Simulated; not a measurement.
# Mo_Si (0) in a 126-atom cell of Si3N4 (P6_3/m), part 2 of 2

How does the lattice of Si3N4 (P6_3/m) respond to Mo_Si at charge 0, and which states lie at the filling edge? The model is a cell of 126 host atoms with 1 Si taken out and 1 Mo put in.

Plane-wave PAW DFT, PBEsol; relaxation and single points of a defect supercell.

So far: Starting point; Geometry, PBEsol.

## 2. Geometry, PBEsol (continued)

Level of this step: plane-wave PAW DFT, PBEsol; relaxation of all atoms of a defect supercell; PAW set soft_1.

The steps of the relaxation:

| step | energy less that of the first step (eV) | largest force component (eV/Å) |
| --- | --- | --- |
| 1 | 0.0000 | 10.5031 |
| 2 | -6.1552 | 3.4665 |
| 3 | -8.3969 | 0.7492 |
| 4 | -8.5145 | 0.5822 |
| 5 | -8.6036 | 0.8653 |
| 6 | -8.6206 | 1.0615 |
| 7 | -8.6905 | 0.5608 |
| 8 | -8.7033 | 0.3617 |
| 9 | -8.7058 | 0.1355 |
| 10 | -8.7116 | 0.0318 |
| 11 | -8.7119 | 0.0145 |

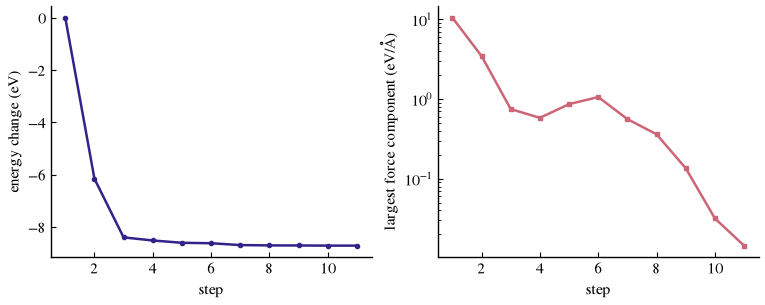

Energy and largest force along the relaxation.

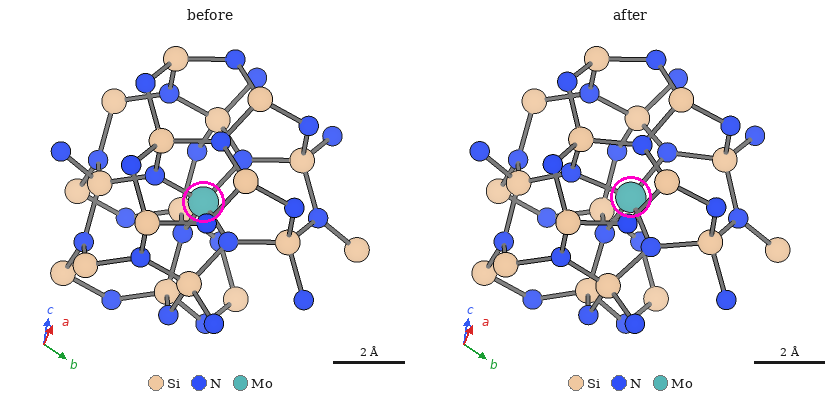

Before and after: the atoms that start within 5 Å of the centre. Mo44, which moves most, is ringed if it is among them.

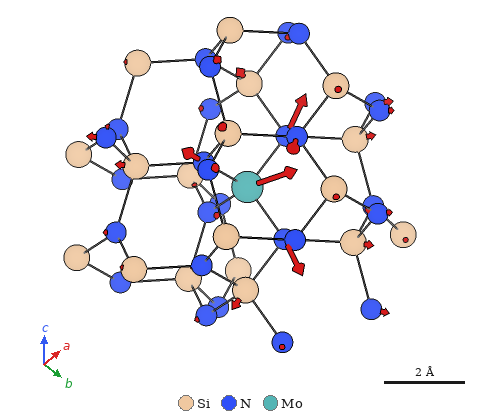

Displacements in the relaxation from the typed sites near the centre, exaggerated, the mean shift taken out; the longest in the cell stands for 0.32 Å.

The atoms that moved most (Å, from the sites as typed, ahead of the random displacement, the mean shift of all atoms taken out):

| atom | dx | dy | dz | length |
| --- | --- | --- | --- | --- |
| Mo44 | 0.192 | 0.256 | -0.001 | 0.320 |
| N71 | 0.033 | 0.099 | -0.229 | 0.252 |
| N113 | 0.032 | 0.098 | 0.229 | 0.251 |
| N83 | -0.177 | -0.033 | 0.000 | 0.180 |
| N62 | 0.137 | -0.100 | 0.000 | 0.170 |
| Si86 | -0.013 | -0.047 | 0.070 | 0.086 |
| Si2 | -0.013 | -0.047 | -0.071 | 0.086 |
| Si56 | 0.065 | -0.024 | 0.000 | 0.070 |

The largest force component ends at 0.0145 eV/Å, within the tolerance of 0.02 eV/Å. The energy fell by 8.71 eV, counted from the randomly displaced start.

Neighbours of Mo44 at the end:

| atom | distance (Å) |
| --- | --- |
| N71 | 1.872 |
| N113 | 1.872 |
| N62 | 1.932 |
| N67 | 2.051 |
| N83 | 2.637 |
| Si89 | 2.921 |
| Si47 | 2.921 |
| Si56 | 2.927 |

## 3. Single point on the relaxed structure

Defect states can disperse in a cell of this size, so the energy is taken again at a 2×2×2 shifted mesh, on the relaxed structure. This run also reports how far each state near the gap is spread.

The sampling is now a 2×2×2 shifted mesh.

q0.point/input.yaml

```yaml
crystal:
  checkpoint: "../q0.relax.run"
  host: checkpoint
basis:
  ecutwfc: 420
  xc_grid: 2
hamiltonian:
  xc: pbesol
  pseudopotentials: { kind: paw, paw: { folder: soft_1 }, xc_functional: pbe }
kpoints:
  mp_grid: { grid: [2, 2, 2], shift: [0.5, 0.5, 0.5] }
scf:
  occupations: { method: fermi_dirac, width: 0.01 }
  max_iter: 80
output:
  forces: true
  eigenvalues: true
  charged_corrections:
    epsilon: [4.29, 4.29, 4.37]
    static_epsilon: [8.29, 8.29, 8.25]
    defect_position: [0.352834, 0.473222, 0.583333]
  eigenstates: { localisation: true }
  populations: true
  band_densities: [{ bands: [v1, v1] }, { bands: [c1, c1] }]
  write_density: true
  write_potential: true
  volumetric_format: npy
checkpoint:
  read: "../q0.relax.run"
  write: "../q0.point.run"
  compress: false
  write_wavefunctions: false
  write_every: 100000
```

The run is started by

```bash
> dft run input.yaml --threads 4 --pin off --max-ram 15073MiB --backend cpu --events-out ev --progress --plain --runs-dir out
```

Numbers of over 12 decimals in the logs are rounded to 6 here.

The log of the run:

```text
[...]
crystal.checkpoint: the structure is that of <dir>, a `relax` run, at its step 11: its result, under pbesol at a charge of 0 e; 126 atoms read, 0 with a starting moment; crystal.structure_sha256 for this input is
[...]
Crystal: 126 atoms, lattice volume = 1318.628 Å³
Basis set: ecut = 420 eV, 25805 PW (Γ), exchange–correlation on 180×180×120 points (8 copies of the dense FFT grid, shifted against one another)
Bands: 419, of which v1, the nominal top of the filled ones, is band 293 counted from 1 (292 counted from 0)
Symmetry: 1 space group operations
[...]
k-points: 4 of 8 (time reversal used)
[...]
Stability of the state it starts from, as read at its close in the unpolarized treatment: not read negative (Ritz values of 1 − χ₀K, real part plus size of imaginary part, from 1.2 to 1.5, by its mixing steps under no symmetry)
[...]
iter 1 solved again at ethr=5.40e-8 eV; its pass at ethr=3.10e-3 eV (dr2=3.16e-4 eV) is discarded
[...]
SCF iter   5: F=-65235.371182 eV  HF=-65235.371182 eV  |F-HF|=2.40e-8  |Δ(HF+E_count)|=   3.29e-8  Δρ=1.10e-6  dr2=2.82e-8  ethr=1.71e-11  ⟨swp⟩=16.8  Hψ=10695  notcnv=0
SCF 1 converged in 5 iterations: F = -65235.371182 eV  dr2 = 2.82e-8
[...]
SCF converged after 5 iterations
Free energy (F): -65235.371182 eV
[...]
Internal energy: -65235.371182 eV  (E = F + TS)
E sigma→0 (E₀):  -65235.371182 eV
Entropy (-TS):   -0.000001 eV (-0.000 meV/atom)
Fermi energy:    10.461707 eV
[...]
--- Forces (eV/Å), atoms counted from 1 ---
  atom   1  Si    -0.00070610    -0.00292925     0.00018710
  atom   2  Si    -0.00034558     0.00257411     0.00198318
  [... 41 atoms left out ...]
  atom  44  Mo     0.00520011    -0.00491827     0.00218412
  [... 4 atoms left out ...]
  atom  49  Si     0.00089972     0.00122819     0.00312642
  [... 12 atoms left out ...]
  atom  62  N     -0.00734832    -0.00555764    -0.00134239
  [... 4 atoms left out ...]
  atom  67  N      0.00282246    -0.00386110    -0.00709694
  [... 3 atoms left out ...]
  atom  71  N      0.00184436    -0.00683949    -0.00817411
  [... 11 atoms left out ...]
  atom  83  N      0.00581861    -0.00386465     0.00595122
  [... 2 atoms left out ...]
  atom  86  Si    -0.00223733     0.00369308    -0.00416275
  [... 4 atoms left out ...]
  atom  91  Si     0.00418029     0.00386515    -0.00128820
  [... 21 atoms left out ...]
  atom 113  N      0.00683852    -0.00967554     0.01224295
  [... 13 atoms left out ...]
  max |Σ_I F_I| component: 3.10e-5 eV/Å
--- Band table (eV) ---
[...]
[... further k-points left out ...]
--- Löwdin populations: 126 sites ---
  site symbol       q [e]
     0     Si      2.6436
     1     Si      2.6695
  [... 41 atoms left out ...]
    43     Mo     13.0273
  [... 4 atoms left out ...]
    48     Si      2.6610
  [... 12 atoms left out ...]
    61      N      5.7834
  [... 4 atoms left out ...]
    66      N      5.8682
  [... 3 atoms left out ...]
    70      N      5.7474
  [... 11 atoms left out ...]
    82      N      5.8746
  [... 2 atoms left out ...]
    85     Si      2.6694
  [... 4 atoms left out ...]
    90     Si      2.6609
  [... 21 atoms left out ...]
   112      N      5.7475
  [... 13 atoms left out ...]
  spilling = 0.013820 (of n_electrons = 586.000000)
--- Band densities, each state counted as filled ---
  window                                       electrons  max residual (eV)  cut levels
  bands: [v1, v1]                               2.000000             1.4e-9           0
  bands: [c1, c1]                               2.000000             8.1e-5           0
```

The job ended after 3.9 min (4 threads of Intel Xeon Platinum 8259CL at 2.50GHz (Skylake/Cascade Lake), shared host; peak memory 9 GiB).

In the SCF lines HF is the Harris–Foulkes energy and dr2 the Hartree energy of the density residual, in eV; the loop may stop once dr2 is under the threshold and the program's other checks hold. Hψ counts applications of the Hamiltonian.

Under PBEsol at a 2×2×2 shifted mesh the largest force component on this structure is 0.01 eV/Å.

States next to the filling edge at the first k-point, on the run's own zero (eigenstates.tsv). The participation number counts the atoms that a state is spread over, of 126; bands count from 0.

| spin | band | energy (eV) | occupation | participation | largest share on | share |
| --- | --- | --- | --- | --- | --- | --- |
| both | 287 | 7.769 | 2.00 | 60.4 | N106 | 0.03 |
| both | 288 | 7.845 | 2.00 | 32.0 | N24 | 0.08 |
| both | 289 | 7.917 | 2.00 | 29.9 | N64 | 0.07 |
| both | 290 | 7.959 | 2.00 | 78.0 | N106 | 0.02 |
| both | 291 | 8.018 | 2.00 | 50.7 | N64 | 0.05 |
| both | 292 | 10.325 | 2.00 | 3.0 | Mo44 | 0.56 |
| both | 293 | 10.597 | 0.00 | 3.1 | Mo44 | 0.54 |
| both | 294 | 11.488 | 0.00 | 5.2 | Mo44 | 0.40 |
| both | 295 | 11.972 | 0.00 | 5.5 | Mo44 | 0.40 |
| both | 296 | 12.406 | 0.00 | 6.2 | Mo44 | 0.38 |
| both | 297 | 12.816 | 0.00 | 98.4 | Si98 | 0.02 |

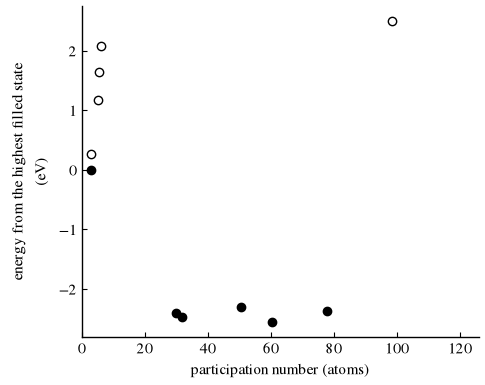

States next to the filling edge at the first k-point: energy against spread. Filled marks are occupied, open marks empty.

Under PBEsol at the first k-point of a 2×2×2 shifted mesh, the highest filled state is spread over 3 of 126 atoms, and the lowest empty one, 0.27 eV above it, is spread over 3 of 126 atoms.

Valence electrons by atom (Löwdin), nearest atoms first, with the excess over far atoms of the same element, which can also hold differences between inequivalent host sites (the log counts sites from 0):

| atom | distance from the centre (Å) | electrons | excess |
| --- | --- | --- | --- |
| Mo44 | 0.32 | 13.027 | - |
| N67 | 1.74 | 5.868 | -0.037 |
| N62 | 1.90 | 5.783 | -0.122 |
| N113 | 1.98 | 5.747 | -0.157 |
| N71 | 1.99 | 5.747 | -0.158 |
| N83 | 2.92 | 5.875 | -0.030 |
| Si86 | 2.98 | 2.669 | 0.026 |
| Si2 | 2.99 | 2.669 | 0.026 |

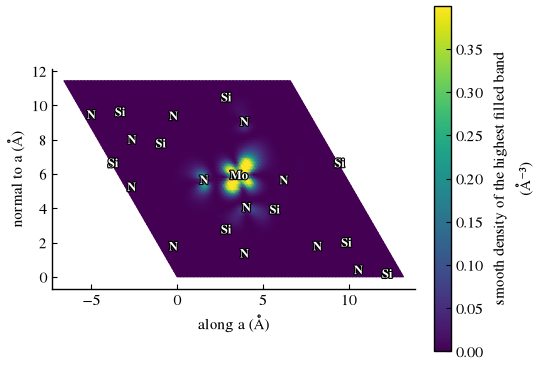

Smooth density of the highest filled band in the ab plane at fractional z = 0.583, through the centre, with atoms of Si and Mo and N within 0.45 Å of it.

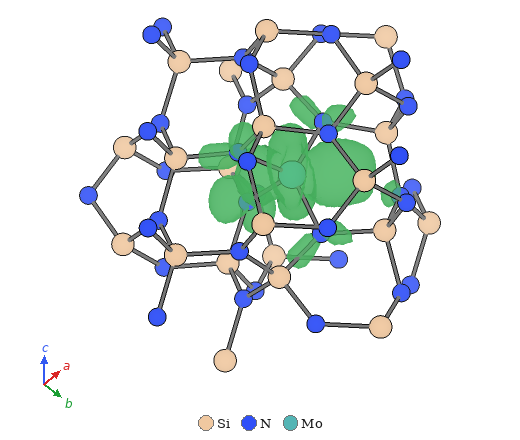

Surface of smooth density of the highest filled band = 0.026 Å⁻³, which holds about 70 % of the integral of its size. Atoms within 5.5 Å of the centre are drawn.

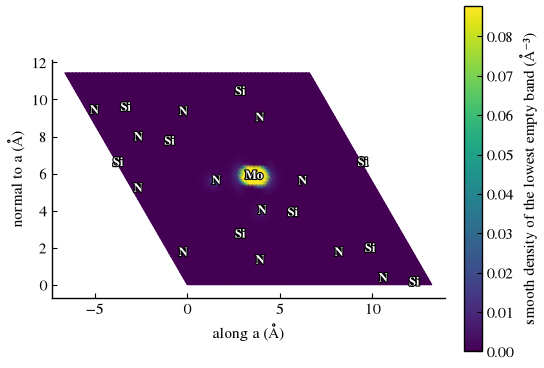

Smooth density of the lowest empty band in the ab plane at fractional z = 0.583, through the centre, with atoms of Si and Mo and N within 0.45 Å of it.

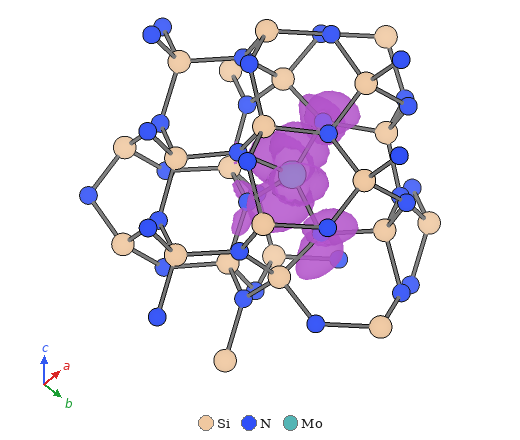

Surface of smooth density of the lowest empty band = 0.032 Å⁻³, which holds about 70 % of the integral of its size. Atoms within 5.5 Å of the centre are drawn.

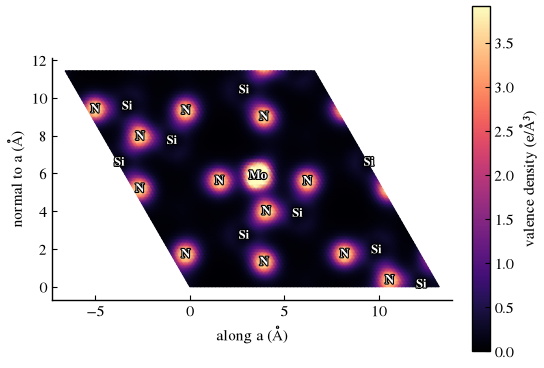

Valence density in the ab plane at fractional z = 0.583, through the centre, with atoms of Si and Mo and N within 0.45 Å of it. It is the smooth field of the valence electrons, not physical close to the nuclei.

## 4. Summary of results

| Property | Result |
| --- | --- |
| charge | 0 |
| total moment | none, the run has no spin polarisation |
| energy over the lowest state of this charge, uncorrected | 0.31 eV |
| energy gained in the first finished relaxation of this state as set up | 8.71 eV, from the randomly displaced start |
| largest displacement from the ideal sites | 0.32 Å |
| neighbours of Mo44 | N 1.87, N 1.87, N 1.93, N 2.05, N 2.64, Si 2.92, Si 2.92, Si 2.93 Å |
| move of Mo44 off its site | 0.32 Å |
| highest filled state at the first k-point | spread over 3 of 126 atoms |
| lowest empty state at the first k-point | 0.27 eV above it, spread over 3 of 126 atoms |

What this shows: At charge 0 the cell relaxes by 8.71 eV from its start (a figure that depends in part on that start) in its first finished relaxation; after the last one (PBEsol) atoms stand up to 0.32 Å from the ideal sites; at the first k-point the highest filled state is spread over 3 of 126 atoms and the lowest empty one lies 0.27 eV above it. place-levels (PBEsol) holds charge 0 at 2 μB (lowest) and 0 μB (0.31 eV over the lowest), and puts (+1/0) at 1.49 eV and (0/−1) at 2.79 eV above the valence top, with a gap of 4.19 eV. Another run of this charge, with another spin or start, lies 0.31 eV lower under PBEsol at a 2×2×2 shifted mesh, so this is not the ground state. The energy fell by 8.712 eV from the randomly displaced start; against the sites as typed, Mo44 ends farthest off, by 0.32 Å, once the mean shift is taken out. Keep in mind: the images are only 8.7 Å apart; PBEsol makes the gap too small and tends to spread out bound carriers.

[Logs are printed without paths, hosts, clocks, repeated set-up lines and the standing remarks that a program may print on its own settings, such as how far it seeks lower states.]

[Hosts, paths, dates, database ids (printed as entryN), source tags and the programs' standing remarks are cut or masked in the printed files.]

[A defect's name tells the site on which it was built; relaxed atoms can leave that site.]

[For some hosts the program warned that the k-mesh of the response run may be too coarse for force constants and the static dielectric constant; such warnings are not shown here.]
